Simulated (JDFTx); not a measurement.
## Geometry relaxation, with input and output: MgBr2 (part 1 of 3)

The run: geometry relaxation of MgBr2 (P-3m1, 3 atoms in the cell). Method and program: Kohn-Sham DFT of a periodic cell, r2SCAN, SG15-PBE-1.2, no spin polarisation (JDFTx 1.7.0 (patched build)).

The structure derives from an entry of the Crystallography Open Database.

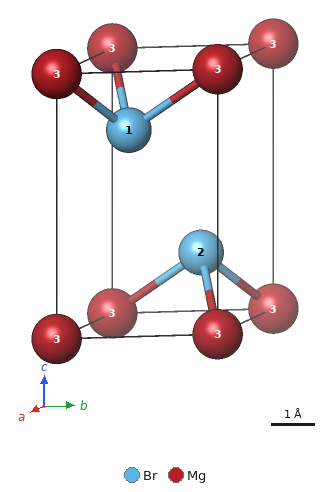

The structure as given in the input (ball-and-stick view of the cell of the calculation, seen slightly off an axis; atoms are numbered from 1 in the order of the input). An atom can appear more than once, as a periodic image. Near neighbours in the periodic cell (some may lie outside the picture): Br has 3 Mg at 2.70 Å; Mg has 6 Br at 2.70 Å.

## Input
```
lattice Hexagonal 7.1998565348 11.8296855402
coords-type Lattice
ion Br     0.6666666667     0.3333333333     0.7500000000 1
ion Br     0.3333333333     0.6666666667     0.2500000000 1
ion Mg     0.0000000000     0.0000000000     0.0000000000 1

ion-species pseudo/Br.upf
ion-species pseudo/Mg.upf
elec-cutoff 40 320
elec-ex-corr mgga-x-r2scan mgga-c-r2scan
kpoint-folding 4 4 2
elec-smearing Fermi 0.0018374661
elec-n-bands 18
electronic-SCF nIterations 100 energyDiffThreshold 1e-09
electronic-minimize nIterations 30 energyDiffThreshold 1e-7
forces-output-coords Cartesian
lattice-minimize nIterations 40 energyDiffThreshold 1e-6

dump-name run.$VAR
dump End Ecomponents EigStats BandEigs Kpoints Forces Stress
```

Launched with:
```bash
jdftx -c 2 -i MgBr2.in -o MgBr2.out
```

## Output
```
*************** JDFTx 1.7.0 (patched build) ***************

Input parsed successfully to the following command list (including defaults):
[... the input with its defaults ...]

---------- Setting up symmetries ----------

Found 24 point-group symmetries of the bravais lattice
Found 12 space-group symmetries with basis
Applied RMS atom displacement 3.39405e-10 bohrs to make symmetries exact.

---------- Initializing the Grid ----------
R =
[      7.19986     -3.59993            0  ]
[            0      6.23526            0  ]
[            0            0      11.8297  ]
unit cell volume = 531.07
G =
[   0.872682   0.503843         -0  ]
[          0    1.00769          0  ]
[          0         -0   0.531137  ]
Minimum fftbox size, Smin = [  60  60  96  ]
Chosen fftbox size, S = [  60  60  96  ]

---------- Initializing tighter grid for wavefunction operations ----------
R =
[      7.19986     -3.59993            0  ]
[            0      6.23526            0  ]
[            0            0      11.8297  ]
unit cell volume = 531.07
G =
[   0.872682   0.503843         -0  ]
[          0    1.00769          0  ]
[          0         -0   0.531137  ]
Minimum fftbox size, Smin = [  44  44  68  ]
Chosen fftbox size, S = [  48  48  70  ]

---------- Exchange Correlation functional ----------
Initialized LibXC exchange functional 'Re-regularized SCAN exchange by Furness et al'
Initialized LibXC correlation functional 'Re-regularized SCAN correlation by Furness et al'

---------- Setting up pseudopotentials ----------
Width of ionic core gaussian charges (only for fluid interactions / plotting) set to 0

Reading pseudopotential file 'pseudo/Br.upf':
  'Br' pseudopotential, 'PBE' functional
  Generated using ONCVPSP code by D. R. Hamann
  7 valence electrons, 0 orbitals, 6 projectors, 602 radial grid points, with lMax = 2
  Core radius for overlap checks: 2.33 bohrs.

Reading pseudopotential file 'pseudo/Mg.upf':
  'Mg' pseudopotential, 'PBE' functional
  Generated using ONCVPSP code by D. R. Hamann
  10 valence electrons, 0 orbitals, 4 projectors, 602 radial grid points, with lMax = 1
  Core radius for overlap checks: 2.17 bohrs.

Initialized 2 species with 3 total atoms.

Folded 1 k-points by 4x4x2 to 32 k-points.

---------- Setting up k-points, bands, fillings ----------
Reduced to 8 k-points under symmetry.
Computing the number of bands and number of electrons
Calculating initial fillings.
nElectrons:  24.000000   nBands: 18   nStates: 8

----- Setting up reduced wavefunction bases (one per k-point) -----
average nbasis = 6413.656 , ideal nbasis = 6417.051

---------- Setting up ewald sum ----------
Optimum gaussian width for ewald sums = 2.690133 bohr.
Real space sum over 1521 unit cells with max indices [  6  6  4  ]
Reciprocal space sum over 2873 terms with max indices [  6  6  8  ]

---------- Allocating electronic variables ----------
Initializing wave functions:  (No orbitals for LCAO)  bandwidth-limited random numbers

--------- Lattice Minimization ---------

Setting the auxilliary hamiltonian equal to the subspace hamiltonian.

-------- Electronic minimization -----------
Will mix electronic and kinetic density at each iteration.
	FillingsUpdate:  mu: +0.902610870  nElectrons: 24.000000
	FillingsUpdate:  mu: -0.518650227  nElectrons: 24.000000
SCF: Cycle:  0   F: -60.925985674369862   dF: -2.373e+01   |Residual|: 3.950e+00   |deigs|: 2.012e+00
	FillingsUpdate:  mu: -0.426016968  nElectrons: 24.000000
SCF: Cycle:  1   F: -64.790391387424023   dF: -3.864e+00   |Residual|: 9.083e+00   |deigs|: 3.412e-01
	FillingsUpdate:  mu: -0.970662023  nElectrons: 24.000000
SCF: Cycle:  2   F: -40.910945155641251   dF: +2.388e+01   |Residual|: 1.838e+01   |deigs|: 5.898e-01
	FillingsUpdate:  mu: -0.121012159  nElectrons: 24.000000
SCF: Cycle:  3   F: -73.250547592677719   dF: -3.234e+01   |Residual|: 1.193e+01   |deigs|: 1.193e+00
	FillingsUpdate:  mu: -0.056969877  nElectrons: 24.000000
SCF: Cycle:  4   F: -76.547411565211320   dF: -3.297e+00   |Residual|: 9.973e+00   |deigs|: 1.716e-01
	FillingsUpdate:  mu: +0.129365021  nElectrons: 24.000000
SCF: Cycle:  5   F: -79.644139408532865   dF: -3.097e+00   |Residual|: 4.801e+00   |deigs|: 4.735e-01
	FillingsUpdate:  mu: +0.130576563  nElectrons: 24.000000
SCF: Cycle:  6   F: -80.318162452055390   dF: -6.740e-01   |Residual|: 2.992e+00   |deigs|: 2.196e-01
	FillingsUpdate:  mu: +0.181984989  nElectrons: 24.000000
SCF: Cycle:  7   F: -81.190163437972302   dF: -8.720e-01   |Residual|: 2.677e+00   |deigs|: 3.619e-02
	FillingsUpdate:  mu: +0.187741750  nElectrons: 24.000000
SCF: Cycle:  8   F: -81.226483861735659   dF: -3.632e-02   |Residual|: 2.939e+00   |deigs|: 3.687e-02
	FillingsUpdate:  mu: +0.009122190  nElectrons: 24.000000
SCF: Cycle:  9   F: +70.273191903971664   dF: +1.515e+02   |Residual|: 4.521e+01   |deigs|: 5.474e+00
	FillingsUpdate:  mu: +0.181259514  nElectrons: 24.000000
[... 80 further cycles ...]
SCF: Cycle: 90   F: -81.510640500126556   dF: -6.206e-03   |Residual|: 6.541e-01   |deigs|: 1.206e-02
	FillingsUpdate:  mu: +0.211577860  nElectrons: 24.000000
SCF: Cycle: 91   F: -81.517415260646857   dF: -6.775e-03   |Residual|: 6.816e-01   |deigs|: 5.892e-03
	FillingsUpdate:  mu: +0.217043459  nElectrons: 24.000000
SCF: Cycle: 92   F: -81.537307970014609   dF: -1.989e-02   |Residual|: 6.893e-01   |deigs|: 1.075e-02
	FillingsUpdate:  mu: -1.395712275  nElectrons: 24.000000
SCF: Cycle: 93   F: +170.108458237358832   dF: +2.516e+02   |Residual|: 6.764e+01   |deigs|: 9.836e+00
	FillingsUpdate:  mu: +0.407652209  nElectrons: 24.000000
SCF: Cycle: 94   F: -79.999142255718183   dF: -2.501e+02   |Residual|: 7.911e-01   |deigs|: 9.846e+00
	FillingsUpdate:  mu: +0.338044395  nElectrons: 24.000000
SCF: Cycle: 95   F: -81.108847965838649   dF: -1.110e+00   |Residual|: 6.555e-01   |deigs|: 1.943e-01
	FillingsUpdate:  mu: +0.183986570  nElectrons: 24.000000
SCF: Cycle: 96   F: -80.624130760097302   dF: +4.847e-01   |Residual|: 8.606e-01   |deigs|: 8.482e-02
	FillingsUpdate:  mu: +0.269826312  nElectrons: 24.000000
SCF: Cycle: 97   F: -81.487927575539445   dF: -8.638e-01   |Residual|: 7.036e-01   |deigs|: 5.333e-02
	FillingsUpdate:  mu: +0.213634670  nElectrons: 24.000000
SCF: Cycle: 98   F: -81.535014052011675   dF: -4.709e-02   |Residual|: 6.987e-01   |deigs|: 1.566e-02
	FillingsUpdate:  mu: +0.212876159  nElectrons: 24.000000
SCF: Cycle: 99   F: -81.537553892544480   dF: -2.540e-03   |Residual|: 7.163e-01   |deigs|: 1.398e-02
SCF: None of the convergence criteria satisfied after 100 iterations.

WARNING: filled levels still moved by 1.7e-02 Eh in the last cycle and may be farther than that from their end: converge the SCF further.
Setting wave functions to eigenvectors of Hamiltonian
# Lattice vectors:
R =
[      7.19986     -3.59993            0  ]
[            0      6.23526            0  ]
[            0            0      11.8297  ]
unit cell volume = 531.07

# Strain tensor in Cartesian coordinates:
[            0            0            0  ]
[            0            0            0  ]
[            0            0            0  ]

# Stress tensor in Cartesian coordinates [Eh/a0^3]:
[ -0.000806193            0            0  ]
[            0 -0.000806193            0  ]
[            0            0 -0.000757841  ]

# Ionic positions in lattice coordinates:
ion Br   0.666666666666667   0.333333333333333   0.750000000000000 1
ion Br   0.333333333333333   0.666666666666667   0.250000000000000 1
ion Mg   0.000000000000000  -0.000000000000000   0.000000000000000 1

# Forces in Cartesian coordinates:
force Br   0.000000000000000   0.000000000000000  -0.108070709916264 1
force Br   0.000000000000000  -0.000000000000000   0.108070709916265 1
force Mg  -0.000000000000000   0.000000000000000   0.000000000000000 1

# Energy components:
   Eewald =      -44.9801513104326887
       EH =       25.3678166829057439
     Eloc =      -75.4127840079649872
      Enl =       -7.3338704004341535
      Exc =      -12.3223245390934704
       KE =       33.1437596824750855
-------------------------------------
     Etot =      -81.5375538925444800
       TS =        0.0000000000000001
-------------------------------------
        F =      -81.5375538925444800

LatticeMinimize: Iter:   0  F: -81.537553892544480  |grad|_K:  1.773e-01

-------- Electronic minimization -----------
Will mix electronic and kinetic density at each iteration.
	FillingsUpdate:  mu: +0.212876159  nElectrons: 24.000000
	FillingsUpdate:  mu: +0.221155964  nElectrons: 24.000000
SCF: Cycle:  0   F: -81.453286286300383   dF: +2.724e-02   |Residual|: 3.133e-01   |deigs|: 6.748e-03
	FillingsUpdate:  mu: +0.220036315  nElectrons: 24.000000
SCF: Cycle:  1   F: -81.527608207795339   dF: -7.432e-02   |Residual|: 1.725e-01   |deigs|: 4.227e-03
	FillingsUpdate:  mu: +0.215339701  nElectrons: 24.000000
[... 25 further cycles ...]
SCF: Cycle: 27   F: -81.554474261290608   dF: -4.144e-10   |Residual|: 7.131e-06   |deigs|: 4.075e-07
	FillingsUpdate:  mu: +0.210484957  nElectrons: 24.000000
SCF: Cycle: 28   F: -81.554474261712826   dF: -4.222e-10   |Residual|: 3.158e-06   |deigs|: 4.537e-07
SCF: Converged (|Delta E|<1.000000e-09 for 2 iters).

Setting wave functions to eigenvectors of Hamiltonian
# Lattice vectors:
R =
[      7.24335     -3.62168            0  ]
[            0      6.27293            0  ]
[            0            0      11.8969  ]
unit cell volume = 540.558

# Strain tensor in Cartesian coordinates:
[   0.00604108            0            0  ]
[            0   0.00604108            0  ]
[            0            0   0.00567876  ]

# Stress tensor in Cartesian coordinates [Eh/a0^3]:
[   2.2188e-05            0            0  ]
[            0   2.2188e-05            0  ]
[            0            0  0.000109039  ]

# Ionic positions in lattice coordinates:
ion Br   0.666666666666667   0.333333333333333   0.741546689921708 1
ion Br   0.333333333333333   0.666666666666667   0.258453310078292 1
ion Mg   0.000000000000000  -0.000000000000000   0.000000000000000 1

# Forces in Cartesian coordinates:
force Br   0.000000000000000  -0.000000000000000   0.015280010094736 1
force Br   0.000000000000000  -0.000000000000000  -0.015280010094736 1
force Mg   0.000000000000000   0.000000000000000   0.000000000000000 1

# Energy components:
   Eewald =      -45.4183316999386335
       EH =       24.9904520228818363
     Eloc =      -74.5450874427216235
      Enl =       -7.4090604742620849
      Exc =      -12.2933247068580300
       KE =       33.1208780391857118
-------------------------------------
     Etot =      -81.5544742617128264
       TS =        0.0000000000000001
-------------------------------------
        F =      -81.5544742617128264

LatticeMinimize: Iter:   1  F: -81.554474261712826  |grad|_K:  2.290e-02  alpha:  9.253e-01  linmin:  3.834e-01

-------- Electronic minimization -----------
Will mix electronic and kinetic density at each iteration.
	FillingsUpdate:  mu: +0.210484957  nElectrons: 24.000000
	FillingsUpdate:  mu: +0.209379763  nElectrons: 24.000000
SCF: Cycle:  0   F: -81.553056336895310   dF: +9.861e-04   |Residual|: 2.127e-02   |deigs|: 7.618e-05
	FillingsUpdate:  mu: +0.210075099  nElectrons: 24.000000
SCF: Cycle:  1   F: -81.554342665051109   dF: -1.286e-03   |Residual|: 1.004e-02   |deigs|: 1.414e-03
	FillingsUpdate:  mu: +0.210847543  nElectrons: 24.000000
[... 13 further cycles ...]
SCF: Cycle: 15   F: -81.554812341192246   dF: -8.029e-10   |Residual|: 6.587e-06   |deigs|: 4.466e-08
	FillingsUpdate:  mu: +0.211371081  nElectrons: 24.000000
SCF: Cycle: 16   F: -81.554812341754527   dF: -5.623e-10   |Residual|: 8.210e-06   |deigs|: 6.795e-08
SCF: Converged (|Delta E|<1.000000e-09 for 2 iters).

Setting wave functions to eigenvectors of Hamiltonian
LatticeMinimize: 	Wolfe criterion not satisfied: alpha: 1  (E-E0)/|gdotd0|: -0.97478  gdotd/gdotd0: 0.949899 (taking cubic step)

-------- Electronic minimization -----------
Will mix electronic and kinetic density at each iteration.
	FillingsUpdate:  mu: +0.211371081  nElectrons: 24.000000
	FillingsUpdate:  mu: +0.209090442  nElectrons: 24.000000
SCF: Cycle:  0   F: -81.548485250989458   dF: +3.872e-03   |Residual|: 4.278e-02   |deigs|: 3.040e-04
	FillingsUpdate:  mu: +0.210546286  nElectrons: 24.000000
SCF: Cycle:  1   F: -81.553574433821311   dF: -5.089e-03   |Residual|: 2.017e-02   |deigs|: 2.813e-03
	FillingsUpdate:  mu: +0.212107660  nElectrons: 24.000000
[... 17 further cycles ...]
SCF: Cycle: 19   F: -81.555436350614286   dF: -5.805e-10   |Residual|: 5.171e-05   |deigs|: 8.937e-08
	FillingsUpdate:  mu: +0.213122898  nElectrons: 24.000000
SCF: Cycle: 20   F: -81.555436351082250   dF: -4.680e-10   |Residual|: 4.832e-05   |deigs|: 1.424e-07
SCF: Converged (|Delta E|<1.000000e-09 for 2 iters).

Setting wave functions to eigenvectors of Hamiltonian
# Lattice vectors:
R =
[      7.24204     -3.62102            0  ]
[            0      6.27179            0  ]
[            0            0      11.8755  ]
unit cell volume = 539.391

# Strain tensor in Cartesian coordinates:
[   0.00585861            0            0  ]
[            0   0.00585861            0  ]
[            0            0   0.00387127  ]

# Stress tensor in Cartesian coordinates [Eh/a0^3]:
[  1.49968e-05            0            0  ]
[            0  1.49968e-05            0  ]
[            0            0  8.84552e-05  ]

# Ionic positions in lattice coordinates:
ion Br   0.666666666666667   0.333333333333333   0.744106110220761 1
ion Br   0.333333333333333   0.666666666666667   0.255893889779239 1
ion Mg   0.000000000000000  -0.000000000000000   0.000000000000000 1

# Forces in Cartesian coordinates:
force Br   0.000000000000000   0.000000000000000   0.013055634861644 1
force Br   0.000000000000000  -0.000000000000000  -0.013055634861644 1
force Mg   0.000000000000000   0.000000000000000  -0.000000000000000 1

# Energy components:
   Eewald =      -45.2570585969624730
       EH =       25.1670121090768752
     Eloc =      -74.8909824008657097
      Enl =       -7.4106151096704398
      Exc =      -12.2980226426041490
       KE =       33.1342302899436589
-------------------------------------
     Etot =      -81.5554363510822498
       TS =        0.0000000000000001
-------------------------------------
        F =      -81.5554363510822498

LatticeMinimize: Iter:   2  F: -81.555436351082250  |grad|_K:  1.943e-02  alpha:  3.000e+00  linmin: -3.912e-01

-------- Electronic minimization -----------
Will mix electronic and kinetic density at each iteration.
	FillingsUpdate:  mu: +0.213122898  nElectrons: 24.000000
	FillingsUpdate:  mu: +0.193660296  nElectrons: 24.000000
SCF: Cycle:  0   F: -81.400995846412997   dF: +8.260e-02   |Residual|: 2.062e-01   |deigs|: 8.152e-03
	FillingsUpdate:  mu: +0.204393120  nElectrons: 24.000000
SCF: Cycle:  1   F: -81.515188166656102   dF: -1.142e-01   |Residual|: 9.123e-02   |deigs|: 1.549e-02
	FillingsUpdate:  mu: +0.213263579  nElectrons: 24.000000
[... 21 further cycles ...]
SCF: Cycle: 23   F: -81.557466199889319   dF: -7.797e-10   |Residual|: 8.141e-06   |deigs|: 5.479e-08
	FillingsUpdate:  mu: +0.217839634  nElectrons: 24.000000
SCF: Cycle: 24   F: -81.557466200283429   dF: -3.941e-10   |Residual|: 4.611e-06   |deigs|: 4.345e-08
SCF: Converged (|Delta E|<1.000000e-09 for 2 iters).

Setting wave functions to eigenvectors of Hamiltonian
# Lattice vectors:
R =
[      7.25366     -3.62683            0  ]
[            0      6.28185            0  ]
[            0            0      11.8291  ]
unit cell volume = 539.009

# Strain tensor in Cartesian coordinates:
[   0.00747271            0            0  ]
[            0   0.00747271            0  ]
[            0            0 -5.00744e-05  ]

# Stress tensor in Cartesian coordinates [Eh/a0^3]:
[ -4.17356e-06            0            0  ]
[            0 -4.17356e-06            0  ]
[            0            0  2.64447e-05  ]

# Ionic positions in lattice coordinates:
ion Br   0.666666666666667   0.333333333333333   0.752526821467400 1
ion Br   0.333333333333333   0.666666666666667   0.247473178532600 1
ion Mg   0.000000000000000  -0.000000000000000   0.000000000000000 1

# Forces in Cartesian coordinates:
force Br   0.000000000000000  -0.000000000000000   0.006104315985630 1
force Br  -0.000000000000000   0.000000000000000  -0.006104315985631 1
force Mg   0.000000000000000  -0.000000000000000   0.000000000000000 1

# Energy components:
   Eewald =      -44.6070396002255549
       EH =       25.8122154706285833
     Eloc =      -76.2084333510147474
      Enl =       -7.4149638108495157
      Exc =      -12.3107299513866373
       KE =       33.1714850425644414
-------------------------------------
     Etot =      -81.5574662002834287
       TS =        0.0000000000000001
```
